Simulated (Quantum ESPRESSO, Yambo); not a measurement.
# Excitons of PbSe (Clausthalite): kernels and approximations, part 4 of 4

Wanted: excitons and ε₂ of PbSe (Clausthalite), with cost.

Quantum ESPRESSO 7.5 and Yambo 5.3.0; PBE and many-body steps on it, plane waves. Known limits of the many-body steps: not at the basis limit; model gap, bands may invert with spin-orbit coupling; mesh may overstate the screening; no spin-orbit coupling; coarse k mesh; bindings not settled in the k mesh.

So far. Step 16 (Triplet (no exchange term)): The lowest triplet lies at 0.282 eV; without spin-orbit coupling triplets are dark, so no spectrum is read. Step 17 (Empty states on the mesh, 10×10×10 mesh, 36 bands): On this mesh the gap is 0.298 eV.

## 19. k mesh (10×10×10)

This step: Bethe-Salpeter equation on PBE with a scissors shift, plane waves, norm-conserving pseudopotentials.

File bse12.in:

```
optics
bss
bse
em1s
dipoles
rim_cut
RandQpts= 1000000
RandGvec= 1 RL
Chimod= "HARTREE"
BSKmod= "SEX"
BSEmod= "resonant"
BSSmod= "d"
BSENGexx= 20 Ry
BSENGBlk= 4 Ry
% BSEQptR
 1 | 1 |
%
% BSEBands
 21 | 24 |
%
% BEnRange
 0 | 3 | eV
%
% BDmRange
 0.1 | 0.1 | eV
%
BEnSteps= 61
% BLongDir
 1 | 0 | 0 |
%
% BndsRnXs
 14 | 36 |
%
NGsBlkXs= 4 Ry
% LongDrXs
 1 | 1 | 1 |
%
% KfnQP_E
 0.024 | 1.0 | 1.0 |
%
WRbsWF
FFTGvecs= 47 Ry
```

On the command line:

```sh
OMP_NUM_THREADS=1 mpirun -n 4 yambo -F bse12.in -J bse12 -C bse12 > bse12.log
```

Log:

```text
 Yambo, version 5.3.0

 [02] CORE Variables Setup
 =========================

  [... cell, symmetries and grids as in the set-up ...]

  [02.05] Energies & Occupations
  ==============================

  [X] === General ===
  [X] Electronic Temperature                        :  0.000000  0.000000 [eV K]
  [X] Bosonic    Temperature                        :  0.000000  0.000000 [eV K]
  [X] Finite Temperature mode                       : no
  [X] El. density                                   :  0.80221E+24 [cm-3]
[...]
[08.01.04] Independent Particles properties @q1
   ===============================================

   ==========================================================

   [BSE] Exchange components :   609
   [BSE] Correlation components :    65   385

    [08.01.05.01] Screened interaction header I/O
    =============================================

    [08.01.05.02] Main kernel loop
    ==============================

    [08.01.05.03] Wave-Function Phases
    ==================================

    [BSE] WF phases found       :  52.21631 [o/o]

   [08.01.06] BSE solver(s) @q1
   ============================

   [08.01.07] Diago Solver @q1
   ===========================

 [11] Game Over & Game summary
```

This step gave:

```yaml
transitions_in_the_window: 3000
direct_gap_of_the_transition_levels: 0.3215 eV
lowest_state: 0.2863 eV
first_strong_exciton_over_a_fiftieth_of_the_strongest_listed: 0.2865 eV
binding_of_the_lowest_state_below_the_direct_gap: 0.03525 eV
coulomb_term_of_one_mesh_cell: 0.04599 eV
```

The binding is 0.77 times the screened Coulomb term of one mesh cell (0.05 eV), so it is not shown settled.

The lowest state lies at 0.286 eV, 0.035 eV under the direct gap.

The window of bands is narrower than in the first exciton run, so this row is not like for like with it.

The program warns that the window of bands cuts a degenerate level, which breaks the symmetry of states and spectrum.

## 20. Triplet (no exchange term)

bse13.in, as its differences from bse12.in of step 19:

```diff
@@ -12,3 +12,3 @@
 BSSmod= "d"
-BSENGexx= 20 Ry
+BSENGexx= 1 RL
 BSENGBlk= 4 Ry
```

On the command line:

```sh
OMP_NUM_THREADS=1 mpirun -n 4 yambo -F bse13.in -J bse13,bse12_W -C bse13 > bse13.log
```

Log:

```text
 Yambo, version 5.3.0

 [02] CORE Variables Setup
 =========================

  [... cell, symmetries and grids as in the set-up ...]

  [02.05] Energies & Occupations
  ==============================

  [X] === General ===
  [X] Electronic Temperature                        :  0.000000  0.000000 [eV K]
  [X] Bosonic    Temperature                        :  0.000000  0.000000 [eV K]
  [X] Finite Temperature mode                       : no
  [X] El. density                                   :  0.80221E+24 [cm-3]
[...]
[06] Dipoles
 ============

  [06.01] Setup: observables and procedures
  =========================================

  [WARNING] [r,Vnl^pseudo] included in position and velocity dipoles.

  [WARNING] In case H contains other non local terms, these are neglected

 [07] Static Dielectric Matrix
 =============================

    [08.01.05.02] Main kernel loop
    ==============================

    [08.01.05.03] Wave-Function Phases
    ==================================

    [BSE] WF phases found       :  52.21631 [o/o]

   [08.01.06] BSE solver(s) @q1
   ============================

   [08.01.07] Diago Solver @q1
   ===========================

 [11] Game Over & Game summary
```

The lowest triplet lies at 0.284 eV; without spin-orbit coupling triplets are dark, so no spectrum is read.

The program warns that the window of bands cuts a degenerate level, which breaks the symmetry of states and spectrum.

## 21. Spectrum in a wider window

File bse14.in:

```
optics
bss
bse
em1s
dipoles
rim_cut
RandQpts= 1000000
RandGvec= 1 RL
Chimod= "HARTREE"
BSKmod= "SEX"
BSEmod= "resonant"
BSSmod= "h"
BSENGexx= 20 Ry
BSENGBlk= 4 Ry
% BSEQptR
 1 | 1 |
%
% BSEBands
 21 | 29 |
%
% BEnRange
 0 | 5 | eV
%
% BDmRange
 0.1 | 0.1 | eV
%
BEnSteps= 101
% BLongDir
 1 | 0 | 0 |
%
% BndsRnXs
 14 | 36 |
%
NGsBlkXs= 4 Ry
% LongDrXs
 1 | 1 | 1 |
%
% KfnQP_E
 0.024 | 1.0 | 1.0 |
%
BSHayTrs= -0.02
FFTGvecs= 47 Ry
```

On the command line:

```sh
OMP_NUM_THREADS=1 mpirun -n 4 yambo -F bse14.in -J bse14,bse12_W -C bse14 > bse14.log
```

Log:

```text
 Yambo, version 5.3.0

 [02] CORE Variables Setup
 =========================

  [... cell, symmetries and grids as in the set-up ...]

  [02.05] Energies & Occupations
  ==============================

  [X] === General ===
  [X] Electronic Temperature                        :  0.000000  0.000000 [eV K]
  [X] Bosonic    Temperature                        :  0.000000  0.000000 [eV K]
  [X] Finite Temperature mode                       : no
  [X] El. density                                   :  0.80221E+24 [cm-3]
[...]
============================

   [08.01.07] Haydock Solver in the optics basis @q1 using the hermitian scheme
   ============================================================================

   Accuracy (requested)      : -0.020000 [o/o]

   [WARNING] [EPS_extend] Possible inaccuracy in the EPS prolungation

   [WARNING] [EPS_extend] Possible inaccuracy in the EPS prolungation

   [WARNING] [EPS_extend] Possible inaccuracy in the EPS prolungation

[...]
[WARNING] [EPS_extend] Possible inaccuracy in the EPS prolungation

   [WARNING] [EPS_extend] Possible inaccuracy in the EPS prolungation
   Iterations                :  106

 [11] Game Over & Game summary
```

Numbers from this step:

| Quantity | Value |
| --- | --- |
| transitions in the window | 18000 |
| direct gap of the transition levels | 0.3215 eV |

## 22. The runs together

```
                       run      mesh  transitions  broadening (eV)  direct gap (eV)  lowest state (eV)  binding (eV)  mesh cell's term (eV)  tallest peak (eV)  height
                  excitons     4×4×4          768              0.1            0.322              0.321         0.000                  0.032               0.30     141
triplet (no exchange term)     4×4×4          768              0.1            0.322              0.294         0.027                  0.032                  -       -
            k mesh (6×6×6)     6×6×6         2592              0.1            0.322              0.293         0.028                  0.049               2.40    70.2
triplet (no exchange term)     6×6×6         2592              0.1            0.322              0.285         0.037                  0.049                  -       -
            k mesh (8×8×8)     8×8×8         3072              0.1            0.322              0.286         0.036                  0.051               2.45    84.5
triplet (no exchange term)     8×8×8         3072              0.1            0.322              0.282         0.039                  0.051                  -       -
         k mesh (10×10×10)  10×10×10         3000              0.1            0.322              0.286         0.035                  0.046               2.25    59.1
triplet (no exchange term)  10×10×10         3000              0.1            0.322              0.284         0.037                  0.046                  -       -
spectrum in a wider window  10×10×10        18000              0.1            0.322                  -             -                      -               2.25    83.7
```

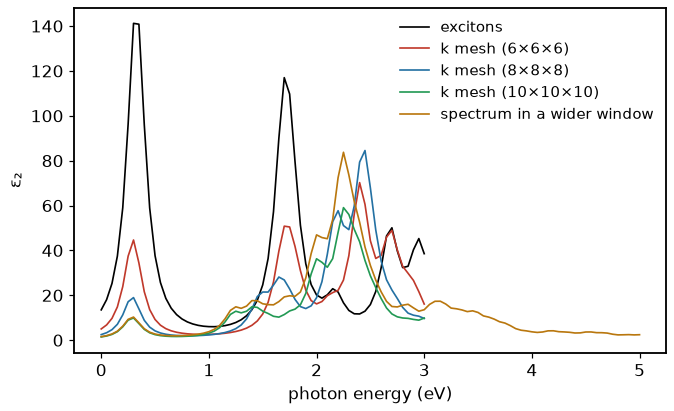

The spectra of the runs.

## 23. What came out

| Property | Result |
| --- | --- |
| excitons | lowest state 0.321 eV (not settled in the k mesh) |
| triplet (no exchange term) | lowest state 0.294 eV (not settled in the k mesh) |
| k mesh (6×6×6) | lowest state 0.293 eV (not settled in the k mesh) |
| triplet (no exchange term) | lowest state 0.285 eV (not settled in the k mesh) |
| k mesh (8×8×8) | lowest state 0.286 eV (not settled in the k mesh) |
| triplet (no exchange term) | lowest state 0.282 eV (not settled in the k mesh) |
| k mesh (10×10×10) | lowest state 0.286 eV (not settled in the k mesh) |
| triplet (no exchange term) | lowest state 0.284 eV (not settled in the k mesh) |
| spectrum in a wider window | tallest peak 2.2 eV |

On the 4×4×4 mesh the lowest exciton lies at 0.321 eV, 0.000 eV below the direct gap; one cell of the mesh carries a screened Coulomb term of 0.03 eV, so this binding is not shown settled. Triplet (no exchange term), against «excitons (4×4×4)»: the lowest state moves by −0.027 eV (keys changed: BSENGexx). Triplets are dark. k mesh (6×6×6), against «excitons (4×4×4)»: the lowest state moves by −0.028 eV. Triplet (no exchange term), against «k mesh (6×6×6)»: the lowest state moves by −0.008 eV (keys changed: BSENGexx). Triplets are dark. k mesh (8×8×8), against «k mesh (6×6×6)»: the lowest state moves by −0.008 eV (keys changed: BSEBands, the mesh and the band window). Triplet (no exchange term), against «k mesh (8×8×8)»: the lowest state stays within 0.01 eV (keys changed: BSENGexx). Triplets are dark. k mesh (10×10×10), against «k mesh (8×8×8)»: the lowest state stays within 0.01 eV (keys changed: BSEBands, the mesh and the band window). Triplet (no exchange term), against «k mesh (10×10×10)»: the lowest state stays within 0.01 eV (keys changed: BSENGexx). Triplets are dark. Spectrum in a wider window, against «k mesh (10×10×10)»: the tallest peak stays (keys changed: BSEBands, BSSmod, BEnSteps, BSHayTrs, BEnRange and the band window). A rigid shift treats all transitions alike. In the G0W0 table the openings from the upper filled bands to the empty bands at the same k run from +0.02 to +0.60 eV (median +0.49), where the shift is +0.02 eV, so peaks stand off by such differences. Lines within a few meV of each other can be one level split by numerical noise, or distinct levels. Screening is static and electronic alone, and only transitions inside the band window count. Where an edge is built on 6p states of lead, bismuth or thallium, scalar-relativistic gaps usually stand too wide, by a few tenths to over one eV. The RPA ε∞ on this mesh reaches over 25; with a narrow direct gap a coarse mesh can overstate it, and the correction is then too small. The many-body steps are scalar-relativistic: spin-orbit coupling is not in them.

[Paths, hosts, dates, memory and timing lines, banners, echoed tables and standing remarks are left out of the program output.]

[Logs are printed without paths, hosts, clocks, repeated set-up lines and the standing remarks that a program may print on its own settings, such as how far it seeks lower states.]

[Runs of the session that timed out or met a known fault of the program may be left out.]

[Hosts, paths, dates, database ids (printed as entryN), source tags and the programs' standing remarks are cut or masked in the printed files.]
